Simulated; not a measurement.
# CsGeCl3: random displacements

This session takes CsGeCl3 and sets out to see what random moves of the atoms cost.

Method: DFT PBEsol, scalar-relativistic, plane waves, PAW.

## 1. The system as given

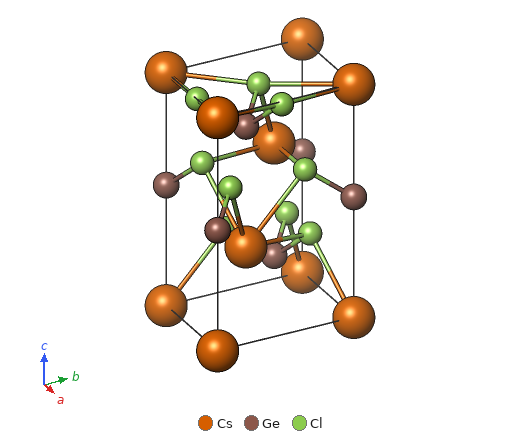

The starting structure, seen slightly off an axis (caesium orange, germanium brown, chlorine green). Atoms on the faces are drawn again on the opposite ones. The cell drawn here is the conventional one.

Coordinates:

```
Cs Ge Cl
1.0
     3.84682    2.22096    3.17830
    -3.84682    2.22096    3.17830
     0.00000   -4.44192    3.17830
Cs Ge Cl
1 1 3
Direct
  0.99840 0.99840 0.99840
  0.51553 0.51553 0.51553
  0.49671 0.49671 0.94864
  0.49671 0.94864 0.49671
  0.94864 0.49671 0.49671
```

The structure comes from the Materials Project (structure only).

## 2. Quick check of gap, pressure and forces

Input file input.yaml:

```yaml
crystal:
  lattice:
    - [3.8468163907, 2.2209604787, 3.1783005336]
    - [-3.8468163907, 2.2209604787, 3.1783005336]
    - [0.0, -4.4419209574, 3.1783005336]
  atoms:
    - { symbol: Cs, position: [0.99840335, 0.99840335, 0.99840335] }
    - { symbol: Ge, position: [0.51553315, 0.51553315, 0.51553315] }
    - { symbol: Cl, position: [0.49671267, 0.49671267, 0.94863817] }
    - { symbol: Cl, position: [0.49671267, 0.94863817, 0.49671267] }
    - { symbol: Cl, position: [0.94863817, 0.49671267, 0.49671267] }
basis:
  ecutwfc: 420
kpoints:
  mp_grid: { grid: [3, 3, 3] }
hamiltonian:
  xc: pbesol
scf:
  occupations: { method: gaussian, width: 0.1 }
output:
  forces: true
  stress: true
  eigenvalues: true
```

Command:

```console
$ dft run input.yaml --threads 2 --pin off --max-ram 2560MiB --backend cpu --events-out ev --progress --plain --runs-dir out
```

The log of the run, cut to the lines that bear on the results:

```text
Warning: RAYON_NUM_THREADS=2 ignored (pool sized by the plan → 2); use --threads N
[...]
Pseudopotentials: kind: paw
Pseudopotential: Cs, paw, valence charge 9, recommended cutoff 420 eV (normal), Cs.paw
Pseudopotential: Ge, paw, valence charge 14, recommended cutoff 420 eV (normal), Ge.paw
Pseudopotential: Cl, paw, valence charge 7, recommended cutoff 420 eV (normal), Cl.paw
Functional definition: PBEsol
[...]
Crystal: 5 atoms, lattice volume = 162.925 Å³
Basis set: ecut = 420 eV, 3179 PW (Γ), exchange–correlation on 80×80×80 points (8 copies of the dense FFT grid, shifted against one another)
Bands: 27, of which v1, the nominal top of the filled ones, is band 22 counted from 1 (21 counted from 0)
Symmetry: 6 space group operations
Space group: R3m (ITA 160), of the structure as read, at distance tolerance 5.5e-5 Å
k-points: 6 of 27 (time reversal used)
[...]
SCF iter   1: F=—  HF=-13028.508954 eV  |F-HF|=—  |Δ(HF+E_count)|=         —  Δρ=3.49e-3  dr2=2.96e-2  ethr=1.77e-3  ⟨swp⟩=7.2  Hψ=746  notcnv=0
[...]
SCF iter   7: F=-13028.500143 eV  HF=-13028.500143 eV  |F-HF|=1.40e-8  |Δ(HF+E_count)|=   2.21e-7  Δρ=2.13e-6  dr2=1.16e-8  ethr=2.27e-10  ⟨swp⟩=9.0  Hψ=743  notcnv=0
[...]
SCF converged after 7 iterations
Free energy (F): -13028.500143 eV
[...]
E sigma→0 (E₀):  -13028.500143 eV
Fermi energy:    4.655624 eV
[...]
--- Forces (eV/Å), atoms counted from 1 ---
  atom   1  Cs     0.00000000    -0.00000000    -0.00422842
  atom   2  Ge    -0.00000000     0.00000000    -0.25129799
  atom   3  Cl    -0.00000000    -0.15697212     0.08517613
  atom   4  Cl    -0.13594185     0.07848606     0.08517613
  atom   5  Cl     0.13594185     0.07848606     0.08517613
[...]
--- Stress (GPa, compression-positive) ---
       -0.697908      -0.000000      -0.000000
       -0.000000      -0.697908       0.000000
       -0.000000       0.000000      -0.780121
  P = ⅓ Tr σ = -0.7253 GPa (-7.253 kbar)
--- Band table (eV; the first three rows and the last of 6) ---
  k-point 0: bands = ["-20.8789", "-20.8789", "-20.8414", "-20.8414", "-20.8197", "-17.5189", "-11.9163", "-11.0807", "-11.0807", "-4.3250", "-4.3210", "-4.3210", "-3.4670", "-1.3155", "-1.3155", "-0.4248", "0.8570", "0.8570", "1.0389", "1.1406", "1.1406", "1.3395", "7.1311", "7.9408", [...]
[...]
```

It took 3.5 s on 2 threads of an Arm CPU, shared host; peak memory 0.39 GiB.

The cell is taken as given, not relaxed at this level.

## 3. The reference: the undisturbed cell on the scan's mesh

input.yaml: that of step 2 with these lines changed.

```diff
@@ -14,3 +14,3 @@
 kpoints:
-  mp_grid: { grid: [3, 3, 3] }
+  mp_grid: { grid: [6, 6, 6] }
 hamiltonian:
@@ -18,3 +18,3 @@
 scf:
-  occupations: { method: gaussian, width: 0.1 }
+  occupations: { method: gaussian, width: 0.05 }
 output:
```

Command:

```console
$ dft run input.yaml --threads 2 --pin off --max-ram 2560MiB --backend cpu --events-out ev --progress --plain --runs-dir out
```

The log of the run, cut to the lines that bear on the results:

```text
Warning: RAYON_NUM_THREADS=2 ignored (pool sized by the plan → 2); use --threads N
[...]
Pseudopotentials: kind: paw
Pseudopotential: Cs, paw, valence charge 9, recommended cutoff 420 eV (normal), Cs.paw
Pseudopotential: Ge, paw, valence charge 14, recommended cutoff 420 eV (normal), Ge.paw
Pseudopotential: Cl, paw, valence charge 7, recommended cutoff 420 eV (normal), Cl.paw
Functional definition: PBEsol
[...]
Crystal: 5 atoms, lattice volume = 162.925 Å³
Basis set: ecut = 420 eV, 3179 PW (Γ), exchange–correlation on 80×80×80 points (8 copies of the dense FFT grid, shifted against one another)
Bands: 27, of which v1, the nominal top of the filled ones, is band 22 counted from 1 (21 counted from 0)
Symmetry: 6 space group operations
Space group: R3m (ITA 160), of the structure as read, at distance tolerance 5.5e-5 Å
k-points: 32 of 216 (time reversal used)
[...]
SCF iter   1: F=—  HF=-13028.448332 eV  |F-HF|=—  |Δ(HF+E_count)|=         —  Δρ=3.10e-3  dr2=2.39e-2  ethr=1.77e-3  ⟨swp⟩=7.3  Hψ=4037  notcnv=0
[...]
SCF iter   7: F=-13028.440425 eV  HF=-13028.440425 eV  |F-HF|=2.10e-8  |Δ(HF+E_count)|=   1.57e-7  Δρ=2.82e-6  dr2=2.16e-8  ethr=2.27e-10  ⟨swp⟩=9.2  Hψ=4058  notcnv=0
[...]
SCF converged after 7 iterations
Free energy (F): -13028.440425 eV
[...]
E sigma→0 (E₀):  -13028.440425 eV
Fermi energy:    4.708061 eV
[...]
--- Forces (eV/Å), atoms counted from 1 ---
  atom   1  Cs     0.00000000    -0.00000000    -0.00627870
  atom   2  Ge     0.00000000     0.00000000    -0.17411138
  atom   3  Cl    -0.00000000    -0.09452617     0.06013092
  atom   4  Cl    -0.08186206     0.04726308     0.06013092
  atom   5  Cl     0.08186206     0.04726308     0.06013092
[...]
--- Stress (GPa, compression-positive) ---
       -0.515890      -0.000000      -0.000000
       -0.000000      -0.515890       0.000000
       -0.000000       0.000000      -0.572039
  P = ⅓ Tr σ = -0.5346 GPa (-5.346 kbar)
--- Band table (eV; the first three rows and the last of 32) ---
[... band rows left out ...]
[...]
```

Run time: 13 s. Hardware: 2 threads of an Arm CPU, shared host; peak memory 0.45 GiB.

Reference values: F = -13028.4404 eV; pressure -0.53 GPa; largest force 0.174 eV/Å; gap on the mesh 2.00 eV.

## 4. Setting up random displacements

All atoms are moved at random with no net shift, in some cells together with a random strain.

## 5. At rms move = 0.053 Å

Input file input.yaml:

```yaml
crystal:
  lattice:
    - [3.8468163907, 2.2209604787, 3.1783005336]
    - [-3.8468163907, 2.2209604787, 3.1783005336]
    - [0.0, -4.4419209574, 3.1783005336]
  atoms:
    - { symbol: Cs, position: [0.9914621005, 1.0035857743, 1.0001701103] }
    - { symbol: Ge, position: [0.5157991702, 0.5100924934, 0.5103284405] }
    - { symbol: Cl, position: [0.4886420229, 0.4967546859, 0.9467732173] }
    - { symbol: Cl, position: [0.5014723583, 0.9568290399, 0.501404399] }
    - { symbol: Cl, position: [0.9586243581, 0.4887380164, 0.4973238429] }
basis:
  ecutwfc: 420
kpoints:
  mp_grid: { grid: [6, 6, 6] }
hamiltonian:
  xc: pbesol
scf:
  occupations: { method: gaussian, width: 0.05 }
output:
  forces: true
  stress: true
  eigenvalues: true
```

Command:

```console
$ dft run input.yaml --threads 2 --pin off --max-ram 2560MiB --backend cpu --events-out ev --progress --plain --runs-dir out
```

The log of the run, cut to the lines that bear on the results:

```text
Warning: RAYON_NUM_THREADS=2 ignored (pool sized by the plan → 2); use --threads N
[...]
Pseudopotentials: kind: paw
Pseudopotential: Cs, paw, valence charge 9, recommended cutoff 420 eV (normal), Cs.paw
Pseudopotential: Ge, paw, valence charge 14, recommended cutoff 420 eV (normal), Ge.paw
Pseudopotential: Cl, paw, valence charge 7, recommended cutoff 420 eV (normal), Cl.paw
Functional definition: PBEsol
[...]
Crystal: 5 atoms, lattice volume = 162.925 Å³
Basis set: ecut = 420 eV, 3179 PW (Γ), exchange–correlation on 80×80×80 points (8 copies of the dense FFT grid, shifted against one another)
Bands: 27, of which v1, the nominal top of the filled ones, is band 22 counted from 1 (21 counted from 0)
Symmetry: 1 space group operations
Space group: P1 (ITA 1), of the structure as read, at distance tolerance 5.5e-5 Å
k-points: 112 of 216 (time reversal used)
[...]
SCF iter   1: F=—  HF=-13028.443161 eV  |F-HF|=—  |Δ(HF+E_count)|=         —  Δρ=3.01e-3  dr2=2.28e-2  ethr=1.77e-3  ⟨swp⟩=7.1  Hψ=14059  notcnv=0
[...]
SCF iter   7: F=-13028.434376 eV  HF=-13028.434376 eV  |F-HF|=3.27e-8  |Δ(HF+E_count)|=   1.68e-7  Δρ=3.61e-6  dr2=3.49e-8  ethr=2.27e-10  ⟨swp⟩=9.2  Hψ=14080  notcnv=0
[...]
SCF converged after 7 iterations
Free energy (F): -13028.434376 eV
[...]
E sigma→0 (E₀):  -13028.434376 eV
Fermi energy:    4.498829 eV
[...]
--- Forces (eV/Å), atoms counted from 1 ---
  atom   1  Cs     0.01280871     0.00807973    -0.01068827
  atom   2  Ge    -0.06168341     0.03665857     0.20048343
  atom   3  Cl     0.04412395     0.01629358    -0.00863610
  atom   4  Cl     0.10985340    -0.02204619    -0.11080341
  atom   5  Cl    -0.10509536    -0.03898672    -0.07032890
[...]
--- Stress (GPa, compression-positive) ---
       -1.323403      -0.049641       0.091355
       -0.049641      -1.061315      -0.100195
        0.091355      -0.100195      -1.195427
  P = ⅓ Tr σ = -1.1934 GPa (-11.934 kbar)
--- Band table (eV; the first three rows and the last of 112) ---
[... band rows left out ...]
[...]
```

It took 44 s on 2 threads of an Arm CPU, shared host; peak memory 0.66 GiB.

## 6. Point rms move = 0.147 Å

Input file input.yaml:

```yaml
crystal:
  lattice:
    - [3.845712163, 2.1584779162, 3.1369717929]
    - [-3.8679505944, 2.2312141767, 3.1130605243]
    - [0.0518722337, -4.4383935711, 3.1590482009]
  atoms:
    - { symbol: Cs, position: [1.0164360941, 1.0001672445, 0.9806603663] }
    - { symbol: Ge, position: [0.5104256355, 0.5221276903, 0.5235886217] }
    - { symbol: Cl, position: [0.4701186865, 0.4814852996, 0.9487778787] }
    - { symbol: Cl, position: [0.4857757388, 0.9322634703, 0.4894886653] }
    - { symbol: Cl, position: [0.9732438551, 0.5199563054, 0.513484478] }
basis:
  ecutwfc: 420
kpoints:
  mp_grid: { grid: [6, 6, 6] }
hamiltonian:
  xc: pbesol
scf:
  occupations: { method: gaussian, width: 0.05 }
output:
  forces: true
  stress: true
  eigenvalues: true
```

Command:

```console
$ dft run input.yaml --threads 2 --pin off --max-ram 2560MiB --backend cpu --events-out ev --progress --plain --runs-dir out
```

The log of the run, cut to the lines that bear on the results:

```text
[...]
SCF converged after 7 iterations
Free energy (F): -13028.349942 eV
[...]
E sigma→0 (E₀):  -13028.349942 eV
Fermi energy:    4.775367 eV
[...]
--- Forces (eV/Å), atoms counted from 1 ---
  atom   1  Cs    -0.02694567    -0.05385777    -0.01688614
  atom   2  Ge     0.71485732    -0.00929141    -0.73019312
  atom   3  Cl    -0.01948179    -0.16172539     0.31147791
  atom   4  Cl    -0.57981825     0.31507612     0.56077696
  atom   5  Cl    -0.08863045    -0.09022354    -0.12514648
[...]
--- Stress (GPa, compression-positive) ---
        0.171838      -0.487260      -0.837756
       -0.487260       0.060128       0.073383
       -0.837756       0.073383       0.484763
  P = ⅓ Tr σ = 0.2389 GPa (2.389 kbar)
--- Band table (eV; the first three rows and the last of 112) ---
  k-point 0: bands = ["-20.6933", "-20.6850", "-20.6598", "-20.6411", "-20.6236", "-17.3554", "-11.9521", "-11.1527", "-10.7510", "-4.2014", "-4.1785", "-4.1545", "-3.3993", "-1.3294", "-1.2013", "-0.1698", "0.8636", "0.9332", "1.0444", "1.2751", "1.3168", "1.5922", "7.2839", "8.0279", [...]
[...]
```

It took 42 s on 2 threads of an Arm CPU, shared host; peak memory 0.66 GiB.

(Continued in part 2 of 2.)
